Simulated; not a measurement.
# CoP: from a guess to a relaxed structure, part 2 of 3

The task: take a trial cell of CoP to zero force and stress.

DFT PBE, scalar-relativistic, plane waves, PAW. The steps go on from the part before.

## (3) Rough relaxation on the coarse mesh

input.yaml reads:

```yaml
crystal:
  lattice:
    - [1.55086802, -2.20137478, 0.0]
    - [1.55086802, 2.20137478, 0.0]
    - [0.0, 0.0, 4.40949372]
  atoms:
    - { symbol: Co, position: [0.0, 0.0, 0.0], spin: 3.0 }
    - { symbol: P, position: [0.5, 0.5, 0.5] }
basis:
  ecutwfc: 420
kpoints:
  mp_grid: { grid: [6, 6, 4] }
hamiltonian:
  xc: pbe
scf:
  occupations: { method: gaussian, width: 0.1 }
  lower_state_search: "off"
output:
  forces: true
  stress: true
  eigenvalues: true
  populations: true
magnetization:
  spin_polarized: true
relax:
  adjacent_minimum: "off"
  f_tol: 0.04
  max_steps: 70
  cell: { stress_tol: 0.4 }
```

Run with:

```console
$ dft run input.yaml --threads 1 --pin off --max-ram 2048MiB --backend cpu --events-out ev --progress --plain --runs-dir out
```

Standard output:

```text
Warning: RAYON_NUM_THREADS=1 ignored (pool sized by the plan → 1); use --threads N
Engine: dft, aarch64-unknown-linux-gnu
Pseudopotentials: kind: paw
Pseudopotential: Co, paw, valence charge 17, recommended cutoff 420 eV (normal), Co.paw
Pseudopotential: P, paw, valence charge 5, recommended cutoff 420 eV (normal), P.paw
Functional definition: PBE
  parameter kappa = 0.804
  parameter beta = 0.06672455060314922
  exchange = pbe_x(kappa = kappa, mu = beta*pi^2/3)
  correlation = pbe_c(beta = beta)
Crystal: 2 atoms, lattice volume = 30.108 Å³
Basis set: ecut = 420 eV, 609 PW (Γ), exchange–correlation on 36×36×60 points (8 copies of the dense FFT grid, shifted against one another)
Bands: 17, of which v1, the nominal top of the filled ones, is band 11 counted from 1 (10 counted from 0)
Symmetry: 8 space group operations
Space group: Cmmm (ITA 65), of the structure as read, at distance tolerance 3.1e-5 Å
Magnetic group: BNS 65.481 (UNI 579), of the structure as read, at distance tolerance 3.1e-5 Å
k-points: 39 of 144
Non-local potential: Co, projectors of the file, l = 0: 3, l = 1: 2, l = 2: 3, l = 3: 1
Non-local potential: P, projectors of the file, l = 0: 2, l = 1: 2, l = 2: 2
PAW form: soft (Blöchl's): semilocal exchange-correlation on the pseudo side does not see the compensation charge
PAW one-centre angular grid: Co, 590 points (default); XC on 64 Gauss nodes
PAW one-centre angular grid: P, 110 points (default); XC on 64 Gauss nodes
Initial density: superposition of atomic densities (chi_scale 0.1, normalization cell)
Starting moments: Σ|m| = 3 μB on 1 of 2 sites
Initial wavefunctions: pseudopotential atomic-orbital guess
Functional: x = pbe(κ = 0.804, μ = 0.2195149727645171), c = pbe(β = 0.06672455060314922)
SCF iter   1: F=—  HF=-5880.990037 eV  |F-HF|=—  |Δ(HF+E_count)|=         —  Δρ=1.89e-1 (↑4.69e-2 ↓1.89e-1)  dr2=8.00e0  dr2_m=3.63e0  M=1.422 μB ∫|m|=1.516 μB  β_m=0.30  ethr=3.10e-3  ⟨swp⟩=5.6  Hψ=6510  notcnv=0
preconditioner: auto → none  [metal: Δε(μ)=0.021 eV  Ē_g=9.589 eV  σ=0.100 eV  W_gap=0.12  n_scr=6 (ndim 8)  ℏωp=25.3 eV  f_vac=0.000  D(μ)=3.72/eV (n_scr^D=42)  sad-step TF]
SCF iter   2: F=—  HF=-5880.604101 eV  |F-HF|=—  |Δ(HF+E_count)|=   3.86e-1  Δρ=1.04e-1 (↑1.04e-1 ↓2.42e-2)  dr2=2.27e0  dr2_m=6.20e-1  M=2.192 μB ∫|m|=2.343 μB  β_m=0.30  ethr=3.10e-3  ⟨swp⟩=2.7  Hψ=3280  notcnv=0  defer=103
SCF iter   3: F=—  HF=-5880.342518 eV  |F-HF|=—  |Δ(HF+E_count)|=   2.62e-1  Δρ=7.48e-2 (↑7.48e-2 ↓5.25e-2)  dr2=9.04e-2  dr2_m=1.10e0  M=1.964 μB ∫|m|=2.171 μB  β_m=0.30  ethr=3.10e-3  ⟨swp⟩=2.1  Hψ=2678  notcnv=0  defer=81
Mixer restart at iter 3: flushing history
spin-set hold released at iteration 3 (the charge has settled, or the pull on large starting moments outlasts its swing): the magnetisation degrees of freedom join the quasi-Newton model from the next iteration; the mixer history was flushed
SCF iter   4: F=—  HF=-5880.480642 eV  |F-HF|=—  |Δ(HF+E_count)|=   1.38e-1  Δρ=9.27e-2 (↑4.73e-2 ↓9.27e-2)  dr2=7.93e-1  dr2_m=1.33e0  M=1.647 μB ∫|m|=1.887 μB  β_m=0.65  ethr=4.11e-4  ⟨swp⟩=2.4  Hψ=2205  notcnv=0  defer=82
SCF iter   5: F=—  HF=-5881.506079 eV  |F-HF|=—  |Δ(HF+E_count)|=    1.03e0  Δρ=1.31e-1 (↑7.97e-2 ↓1.31e-1)  dr2=1.31e1  dr2_m=2.15e-1  M=2.491 μB ∫|m|=2.606 μB  β_m=0.17  ethr=4.11e-4  ⟨swp⟩=3.2  Hψ=3489  notcnv=0  defer=85  recentre
SCF iter   6: F=—  HF=-5880.525067 eV  |F-HF|=—  |Δ(HF+E_count)|=   9.81e-1  Δρ=3.82e-2 (↑3.82e-2 ↓2.44e-2)  dr2=4.10e-2  dr2_m=2.62e-1  M=1.760 μB ∫|m|=1.991 μB  β_m=0.31  ethr=4.11e-4  ⟨swp⟩=2.9  Hψ=3358  notcnv=0  defer=88
SCF iter   7: F=—  HF=-5880.579849 eV  |F-HF|=—  |Δ(HF+E_count)|=   5.48e-2  Δρ=6.05e-3 (↑2.92e-3 ↓6.05e-3)  dr2=1.00e-2  dr2_m=2.59e-3  M=1.588 μB ∫|m|=1.802 μB  β_m=0.55  ethr=1.86e-4  ⟨swp⟩=2.2  Hψ=2329  notcnv=0  defer=82
SCF iter   8: F=—  HF=-5880.580899 eV  |F-HF|=—  |Δ(HF+E_count)|=   1.05e-3  Δρ=2.52e-3 (↑1.24e-3 ↓2.52e-3)  dr2=4.80e-4  dr2_m=7.14e-4  M=1.578 μB ∫|m|=1.782 μB  β_m=0.78  ethr=4.56e-5  ⟨swp⟩=1.7  Hψ=1382  notcnv=0  defer=82
SCF iter   9: F=—  HF=-5880.582723 eV  |F-HF|=—  |Δ(HF+E_count)|=   1.82e-3  Δρ=2.14e-3 (↑7.31e-4 ↓2.14e-3)  dr2=3.69e-4  dr2_m=3.88e-4  M=1.583 μB ∫|m|=1.778 μB  β_m=0.79  ethr=2.18e-6  ⟨swp⟩=2.3  Hψ=2138  notcnv=0  defer=82
SCF iter  10: F=—  HF=-5880.583210 eV  |F-HF|=—  |Δ(HF+E_count)|=   4.88e-4  Δρ=1.21e-3 (↑3.02e-4 ↓1.21e-3)  dr2=2.71e-4  dr2_m=9.48e-5  M=1.586 μB ∫|m|=1.778 μB  β_m=0.89  ethr=1.68e-6  ⟨swp⟩=2.6  Hψ=2088  notcnv=0  defer=82
SCF iter  11: F=—  HF=-5880.583738 eV  |F-HF|=—  |Δ(HF+E_count)|=   5.28e-4  Δρ=1.53e-3 (↑1.48e-4 ↓1.53e-3)  dr2=3.22e-4  dr2_m=1.66e-4  M=1.584 μB ∫|m|=1.774 μB  β_m=0.81  ethr=1.23e-6  ⟨swp⟩=2.1  Hψ=2060  notcnv=0  defer=82
SCF iter  12: F=—  HF=-5880.583761 eV  |F-HF|=—  |Δ(HF+E_count)|=   2.29e-5  Δρ=6.20e-4 (↑3.64e-4 ↓6.20e-4)  dr2=6.98e-5  dr2_m=5.50e-5  M=1.585 μB ∫|m|=1.775 μB  β_m=0.74  ethr=1.23e-6  ⟨swp⟩=2.3  Hψ=1869  notcnv=0  defer=81
SCF iter  13: F=—  HF=-5880.583760 eV  |F-HF|=—  |Δ(HF+E_count)|=   6.36e-7  Δρ=3.13e-4 (↑7.67e-5 ↓3.13e-4)  dr2=5.33e-5  dr2_m=6.08e-6  M=1.583 μB ∫|m|=1.774 μB  β_m=0.75  ethr=3.17e-7  ⟨swp⟩=2.2  Hψ=1775  notcnv=0  defer=81
SCF iter  14: F=—  HF=-5880.583761 eV  |F-HF|=—  |Δ(HF+E_count)|=   7.16e-7  Δρ=2.23e-4 (↑3.93e-5 ↓2.23e-4)  dr2=6.64e-6  dr2_m=3.20e-6  M=1.585 μB ∫|m|=1.775 μB  β_m=0.87  ethr=2.42e-7  ⟨swp⟩=1.2  Hψ=1258  notcnv=0  defer=81
SCF iter  15: F=—  HF=-5880.583764 eV  |F-HF|=—  |Δ(HF+E_count)|=   3.31e-6  Δρ=1.48e-4 (↑2.42e-5 ↓1.48e-4)  dr2=5.47e-6  dr2_m=1.34e-6  M=1.584 μB ∫|m|=1.775 μB  β_m=0.94  ethr=3.02e-8  ⟨swp⟩=2.2  Hψ=1622  notcnv=0  defer=81
SCF iter  16: F=—  HF=-5880.583766 eV  |F-HF|=—  |Δ(HF+E_count)|=   1.58e-6  Δρ=7.39e-5 (↑2.78e-5 ↓7.39e-5)  dr2=1.80e-6  dr2_m=2.14e-7  M=1.584 μB ∫|m|=1.775 μB  β_m=0.81  ethr=2.48e-8  ⟨swp⟩=2.1  Hψ=1593  notcnv=0  defer=81
SCF iter  17: F=—  HF=-5880.583766 eV  |F-HF|=—  |Δ(HF+E_count)|=   3.44e-7  Δρ=4.84e-5 (↑1.39e-5 ↓4.84e-5)  dr2=8.15e-7  dr2_m=9.41e-8  M=1.585 μB ∫|m|=1.776 μB  β_m=0.62  ethr=8.20e-9  ⟨swp⟩=2.4  Hψ=1841  notcnv=0  defer=81
SCF iter  18: F=—  HF=-5880.583766 eV  |F-HF|=—  |Δ(HF+E_count)|=   2.21e-8  Δρ=2.11e-5 (↑5.21e-6 ↓2.11e-5)  dr2=1.42e-7  dr2_m=1.95e-8  M=1.584 μB ∫|m|=1.776 μB  β_m=0.81  ethr=3.70e-9  ⟨swp⟩=1.1  Hψ=1251  notcnv=0  defer=81
iter 19 did not close the SCF: its close was put off until two iterations running show no level that it waits for move by more than its bar (scf_convergence_deferred on its scf_iter line)
SCF iter  19: F=-5880.583766 eV  HF=-5880.583766 eV  |F-HF|=1.28e-8  |Δ(HF+E_count)|=   3.53e-9  Δρ=6.31e-6 (↑1.69e-6 ↓6.31e-6)  dr2=1.44e-8  dr2_m=1.68e-9  M=1.584 μB ∫|m|=1.776 μB  β_m=0.91  ethr=4.55e-10  ⟨swp⟩=8.4  Hψ=5387  notcnv=0
iter 20 did not close the SCF: its close was put off until two iterations running show no level that it waits for move by more than its bar (scf_convergence_deferred on its scf_iter line)
SCF iter  20: F=-5880.583766 eV  HF=-5880.583766 eV  |F-HF|=5.72e-10  |Δ(HF+E_count)|=  5.27e-10  Δρ=1.15e-6 (↑3.24e-7 ↓1.15e-6)  dr2=6.31e-10  dr2_m=5.47e-11  M=1.584 μB ∫|m|=1.776 μB  β_m=0.95  ethr=6.55e-11  ⟨swp⟩=2.0  Hψ=3638  notcnv=0
SCF iter  21: F=-5880.583766 eV  HF=-5880.583766 eV  |F-HF|=2.18e-11  |Δ(HF+E_count)|=  1.82e-12  Δρ=2.61e-7 (↑6.43e-8 ↓2.61e-7)  dr2=2.56e-11  dr2_m=3.75e-12  M=1.584 μB ∫|m|=1.776 μB  ethr=2.87e-12  ⟨swp⟩=1.0  Hψ=2885  notcnv=0
SCF 1 converged in 21 iterations: F = -5880.583766 eV  dr2 = 2.56e-11
relax step   1: F+E_penalty+E_count = -5880.58376633 eV  Δ(F+E_penalty+E_count) = +0.000e0 eV  max|allowed force component| = 2.425e-30 eV/Å  Δτ_max = 0.0000 Å  P = -19.058 GPa  Ω = 30.108 Å³  (21 SCF iters, dr2 threshold 1.00e-7 eV, accepted)
[... from here on, the SCF cycles and remarks between the steps are left out ...]
relax step   2: F+E_penalty+E_count = -5880.93377239 eV  Δ(F+E_penalty+E_count) = -3.500e-1 eV  max|allowed force component| = 3.451e-31 eV/Å  Δτ_max = 0.0000 Å  P = -16.282 GPa  Ω = 27.190 Å³  energy of the carried Pulay correction = +1.396e-3 eV  (18 SCF iters, dr2 threshold 2.00e-7 eV, accepted)
relax step   3: F+E_penalty+E_count = -5881.23020760 eV  Δ(F+E_penalty+E_count) = -2.964e-1 eV  max|allowed force component| = 7.889e-31 eV/Å  Δτ_max = 0.0000 Å  P = -13.695 GPa  Ω = 25.063 Å³  energy of the carried Pulay correction = +2.500e-3 eV  (26 SCF iters, dr2 threshold 2.00e-7 eV, accepted)
relax step   4: F+E_penalty+E_count = -5881.47792501 eV  Δ(F+E_penalty+E_count) = -2.477e-1 eV  max|allowed force component| = 1.109e-31 eV/Å  Δτ_max = 0.0000 Å  P = -5.757 GPa  Ω = 23.336 Å³  energy of the carried Pulay correction = +3.457e-3 eV  (20 SCF iters, dr2 threshold 2.00e-7 eV, accepted)
relax step   5: F+E_penalty+E_count = -5881.60157925 eV  Δ(F+E_penalty+E_count) = -1.237e-1 eV  max|allowed force component| = 1.479e-31 eV/Å  Δτ_max = 0.0000 Å  P = +5.376 GPa  Ω = 22.108 Å³  energy of the carried Pulay correction = +4.171e-3 eV  (13 SCF iters, dr2 threshold 2.00e-7 eV, accepted)
relax step   6: F+E_penalty+E_count = -5881.69200879 eV  Δ(F+E_penalty+E_count) = -9.043e-2 eV  max|allowed force component| = 9.861e-32 eV/Å  Δτ_max = 0.0000 Å  P = +1.098 GPa  Ω = 22.881 Å³  energy of the carried Pulay correction = +3.686e-3 eV  (11 SCF iters, dr2 threshold 2.00e-7 eV, accepted)
relax step   7: F+E_penalty+E_count = -5881.73032152 eV  Δ(F+E_penalty+E_count) = -3.831e-2 eV  max|allowed force component| = 1.479e-31 eV/Å  Δτ_max = 0.0000 Å  P = +0.027 GPa  Ω = 23.032 Å³  energy of the carried Pulay correction = +3.586e-3 eV  (14 SCF iters, dr2 threshold 2.00e-7 eV, accepted)
relax step   8: F+E_penalty+E_count = -5881.76918997 eV  Δ(F+E_penalty+E_count) = -3.887e-2 eV  max|allowed force component| = 4.930e-31 eV/Å  Δτ_max = 0.0000 Å  P = -0.229 GPa  Ω = 23.072 Å³  energy of the carried Pulay correction = +3.559e-3 eV  (25 SCF iters, dr2 threshold 2.00e-7 eV, accepted)
relax step   9: F+E_penalty+E_count = -5881.83551030 eV  Δ(F+E_penalty+E_count) = -6.632e-2 eV  max|allowed force component| = 4.437e-31 eV/Å  Δτ_max = 0.0000 Å  P = -1.911 GPa  Ω = 23.030 Å³  energy of the carried Pulay correction = +3.584e-3 eV  (11 SCF iters, dr2 threshold 2.00e-7 eV, accepted)
relax step  10: F+E_penalty+E_count = -5881.88870121 eV  Δ(F+E_penalty+E_count) = -5.319e-2 eV  max|allowed force component| = 1.972e-31 eV/Å  Δτ_max = 0.0000 Å  P = -2.203 GPa  Ω = 22.687 Å³  energy of the carried Pulay correction = +3.784e-3 eV  (10 SCF iters, dr2 threshold 2.00e-7 eV, accepted)
relax step  11: F+E_penalty+E_count = -5881.92081791 eV  Δ(F+E_penalty+E_count) = -3.212e-2 eV  max|allowed force component| = 3.944e-31 eV/Å  Δτ_max = 0.0000 Å  P = -1.094 GPa  Ω = 22.125 Å³  energy of the carried Pulay correction = +4.137e-3 eV  (10 SCF iters, dr2 threshold 2.00e-7 eV, accepted)
relax step  12: F+E_penalty+E_count = -5881.92247860 eV  Δ(F+E_penalty+E_count) = -1.661e-3 eV  max|allowed force component| = 4.437e-31 eV/Å  Δτ_max = 0.0000 Å  P = -0.156 GPa  Ω = 21.917 Å³  energy of the carried Pulay correction = +4.264e-3 eV  (10 SCF iters, dr2 threshold 2.00e-7 eV, accepted)
relax step  13: F+E_penalty+E_count = -5881.92218666 eV  Δ(F+E_penalty+E_count) = +2.919e-4 eV  max|allowed force component| = 1.578e-30 eV/Å  Δτ_max = 0.0000 Å  P = +0.800 GPa  Ω = 21.738 Å³  energy of the carried Pulay correction = +4.371e-3 eV  (10 SCF iters, dr2 threshold 2.00e-7 eV, rejected (line search))
relax step  14: F+E_penalty+E_count = -5881.92298060 eV  Δ(F+E_penalty+E_count) = -5.020e-4 eV  max|allowed force component| = 9.861e-32 eV/Å  Δτ_max = 0.0000 Å  P = -0.234 GPa  Ω = 21.887 Å³  energy of the carried Pulay correction = +4.280e-3 eV  (9 SCF iters, accepted)
relax step  15: F+E_penalty+E_count = -5881.96109723 eV  Δ(F+E_penalty+E_count) = -3.812e-2 eV  max|allowed force component| = 9.861e-32 eV/Å  Δτ_max = 0.0000 Å  P = +2.365 GPa  Ω = 21.887 Å³  stress off target by 7.14e0 GPa  SCF on the basis re-selected at this cell (its energy is not comparable with the rows above)  (9 SCF iters)
relax step  16: F+E_penalty+E_count = -5881.97657600 eV  Δ(F+E_penalty+E_count) = -1.548e-2 eV  max|allowed force component| = 1.972e-30 eV/Å  Δτ_max = 0.0000 Å  P = +1.045 GPa  Ω = 21.995 Å³  energy of the carried Pulay correction = -5.161e-5 eV  (8 SCF iters, dr2 threshold 2.00e-7 eV, accepted)
relax step  17: F+E_penalty+E_count = -5881.98304307 eV  Δ(F+E_penalty+E_count) = -6.467e-3 eV  max|allowed force component| = 3.451e-31 eV/Å  Δτ_max = 0.0000 Å  P = +0.168 GPa  Ω = 22.093 Å³  energy of the carried Pulay correction = -9.597e-5 eV  (9 SCF iters, dr2 threshold 2.00e-7 eV, accepted)
relax step  18: F+E_penalty+E_count = -5881.98310103 eV  Δ(F+E_penalty+E_count) = -5.796e-5 eV  max|allowed force component| = 2.465e-32 eV/Å  Δτ_max = 0.0000 Å  P = +0.015 GPa  Ω = 22.111 Å³  energy of the carried Pulay correction = -1.054e-4 eV  (6 SCF iters, dr2 threshold 2.00e-7 eV, accepted)
relax step  19: F+E_penalty+E_count = -5881.98364463 eV  Δ(F+E_penalty+E_count) = -5.436e-4 eV  max|allowed force component| = 2.367e-30 eV/Å  Δτ_max = 0.0000 Å  P = +0.078 GPa  Ω = 22.111 Å³  stress off target by 2.26e-1 GPa  SCF on the basis re-selected at this cell (its energy is not comparable with the rows above)  (6 SCF iters)
basis re-selected at this cell: Δ(F+E_penalty+E_count) = -5.436e-4 eV, ΔP = +0.064 GPa vs the last step (what re-selecting the basis moved, of the pressure what is left beyond the Pulay correction that the steps carried, after the strain that the cell walked since its last selection, with what the two solves' SCF thresholds leave and, on support functions, any second-order correction that the steps lacked; it is no measure of the basis error at this ecutwfc). The dense FFT grid was sized anew with the basis: this SCF ran on 20×20×20 points, the steps before it on 20×20×24, so part of this shift can come from that change (see relax.cell in the input reference). This SCF's stress stands 2.26e-1 GPa from its target on what of the cell is left free (relax.cell.stress_tol is 4.00e-1 GPa) and its largest allowed force component is 2.37e-30 eV/Å (relax.f_tol is 4.00e-2 eV/Å): within both
SCF converged after 6 iterations
Magnetization: 0.4143 μB (11.2072 up, 10.7928 down)
Absolute magnetization: 0.4588 μB (∫|ρ↑−ρ↓|, with the PAW one-centre terms)
Spin contamination: 0.0044 ħ² per cell (⟨S²⟩ above its minimum at these occupations)
Per-site moments (μB) at R_I (Å): [(0.4256532361718511, 1.0030468755180524), (0.00650455741207887, 1.0030468755180524)]
Free energy (F): -5881.983645 eV
Harris-Foulkes:  -5881.983645 eV  (|F-HF|=9.09e-13)
Internal energy: -5881.974959 eV  (E = F + TS)
E sigma→0 (E₀):  -5881.979302 eV
Entropy (-TS):   -0.008685 eV (-4.343 meV/atom)
Fermi energy:    17.264535 eV
--- Per-component energies (eV) ---
  E_band       = -221.938828
  E_kinetic    = 528.871010
  E_local      = -3446.338381  (includes V_loc(G=0)·N_el)
  E_nonlocal   = 491.650735
  E_hartree    = 1486.558404
  E_xc         = -222.194766
  E_vxc        = -268.406715  (∫ρ·V_xc dr)
  E_paw        = -2087.068936  (= ΣΔE_a)
  E_vpaw       = -500.832608  (= ΣTr[D̂ρ^β])
  E_aug_tail   = 0.000085  (compensation charges beyond the density's cutoff)
  E_ewald      = -2633.453109
  E_smearing   = -0.008685  (= −TS)
  E_closure    = 0.000000  (closes the sum)
  Σ components = -5881.983645   (vs F -5881.983645, Δ=0.00e0)
--- Forces (eV/Å), atoms counted from 1 ---
  atom   1  Co    -0.00000000    -0.00000000     0.00000000
  atom   2  P      0.00000000     0.00000000     0.00000000
  max |Σ_I F_I| component: 1.58e-30 eV/Å
--- Stress (GPa, compression-positive) ---
        0.225882      -0.000000       0.000000
       -0.000000       0.004986       0.000000
        0.000000       0.000000       0.003750
  P = ⅓ Tr σ = 0.0782 GPa (0.782 kbar)
--- Band table (eV; the first three rows and the last of 78) ---
  k-point 0 ↑: bands = ["-78.0488", "-41.3802", "-41.3785", "-41.2601", "1.4807", "13.4864", "13.5247", "15.8286", "15.8367", "16.0334", "16.6477", "18.5047", "18.5192", "23.7768", "24.4521", "25.9445", "34.8060"]
  k-point 1 ↑: bands = ["-78.0477", "-41.3789", "-41.3772", "-41.2761", "2.4236", "10.9616", "13.7625", "15.0029", "15.0180", "16.0273", "16.0856", "20.1890", "20.1923", "24.0452", "26.1628", "28.9440", "30.1748"]
  k-point 2 ↑: bands = ["-78.0467", "-41.3777", "-41.3760", "-41.2921", "4.0847", "7.8602", "14.0674", "14.4845", "14.5025", "16.1383", "16.4159", "22.2354", "22.2452", "23.5756", "26.8101", "26.8500", "26.8588"]
  k-point 38 ↓: bands = ["-77.5298", "-40.9049", "-40.9037", "-40.8568", "10.5503", "10.6720", "10.6815", "10.9228", "17.0180", "17.2870", "18.5043", "18.7055", "18.7339", "19.6218", "19.6361", "20.1373", "26.6567"]
--- Relaxed structure (17 steps of the walk, 16 accepted, 2 SCFs on fresh bases) ---
  F+E_penalty+E_count = -5881.98364463 eV   max|allowed force component| = 2.367e-30 eV/Å   (the final SCF, on the basis selected at the relaxed cell)
  cell:  # Å, volume = 22.1111 Å³
    - [1.940156186777524, -1.9437267603762467, 1.0338158490365296e-32]
    - [1.940156186777524, 1.9437267603762467, -3.905443964652017e-33]
    - [9.144883361411205e-33, -1.426542089656706e-32, 2.9316292665051975]
  atoms:
    - { symbol: Co, position: [-3.5105560358793627e-34, 9.492610326471254e-35, -2.635549485807631e-82] }
    - { symbol: P, position: [0.49999999999999994, 0.49999999999999994, 0.49999999999999994] }
--- Löwdin populations: 2 sites ---
  site symbol       q [e]    m [muB]
     0     Co     16.6046     0.4054
     1      P      5.0804     0.0274
  spilling = 0.014318 (of n_electrons = 22.000000)
```

It took 85 s on 1 thread of Arm Neoverse V1, shared host; peak memory 0.3 GiB.

Step by step:

```
step  E - E(step 1) (eV/cell)  largest force component (eV/Å)  pressure (GPa)  volume (Å³)
   1                   0.0000                          0.0000          -19.06        30.11
   2                  -0.3500                          0.0000          -16.28        27.19
   3                  -0.6464                          0.0000          -13.70        25.06
   4                  -0.8942                          0.0000           -5.76        23.34
   5                  -1.0178                          0.0000            5.38        22.11
   6                  -1.1082                          0.0000            1.10        22.88
   7                  -1.1466                          0.0000            0.03        23.03
   8                  -1.1854                          0.0000           -0.23        23.07
   9                  -1.2517                          0.0000           -1.91        23.03
  10                  -1.3049                          0.0000           -2.20        22.69
  11                  -1.3371                          0.0000           -1.09        22.12
  12                  -1.3387                          0.0000           -0.16        21.92
  13                  -1.3384                          0.0000            0.80        21.74
  14                  -1.3392                          0.0000           -0.23        21.89
  15                  -1.3773                          0.0000            2.37        21.89
  16                  -1.3928                          0.0000            1.04        21.99
  17                  -1.3993                          0.0000            0.17        22.09
  18                  -1.3993                          0.0000            0.01        22.11
  19                  -1.3999                          0.0000            0.08        22.11
```

Step 1 is the start. Steps 15, 19 each repeat the geometry before them on a plane-wave basis chosen anew, so the energy can jump there without any move. Step 13 was tried and not accepted.

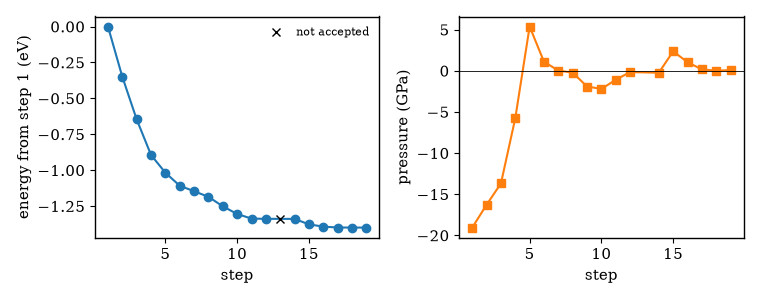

Energy and pressure along the relaxation.

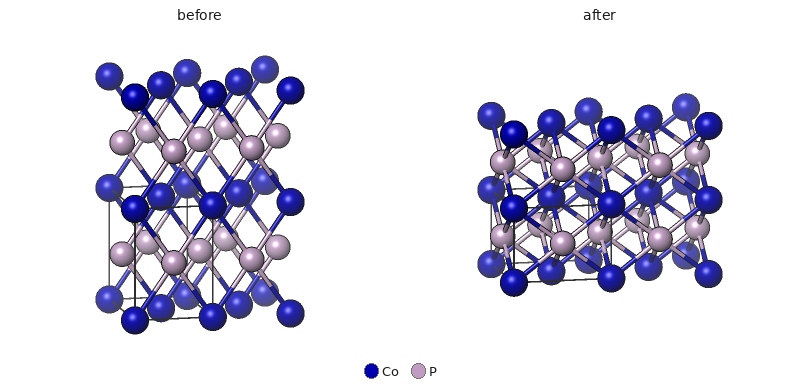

The structure before (left) and after (right) the relaxation, drawn at the same scale.

Lengths and angles in the start's conventional setting:

|  | before | after | change |
| --- | --- | --- | --- |
| a (Å) | 3.102 | 3.880 | +25.1 % |
| b (Å) | 4.403 | 3.887 | -11.7 % |
| c (Å) | 4.409 | 2.932 | -33.5 % |
| volume (Å³/atom) | 15.05 | 11.06 | -26.6 % |
| shortest distance (Å) | 2.693 | 2.432 | -9.7 % |
| space group (0.01 Å) | Cmmm | Cmmm | same |

The run keeps the 8 symmetry operations of the start, so it could not have lowered the symmetry.

By site:

| atom | moment in the atom's sphere (μB) | Löwdin electrons |
| --- | --- | --- |
| Co1 | 0.43 | 16.60 |
| P2 | 0.01 | 5.08 |

The Löwdin counts miss 0.32 of the 22 electrons, which the atomic orbitals do not span, so they are no charges.

(Continued in part 3 of 3.)
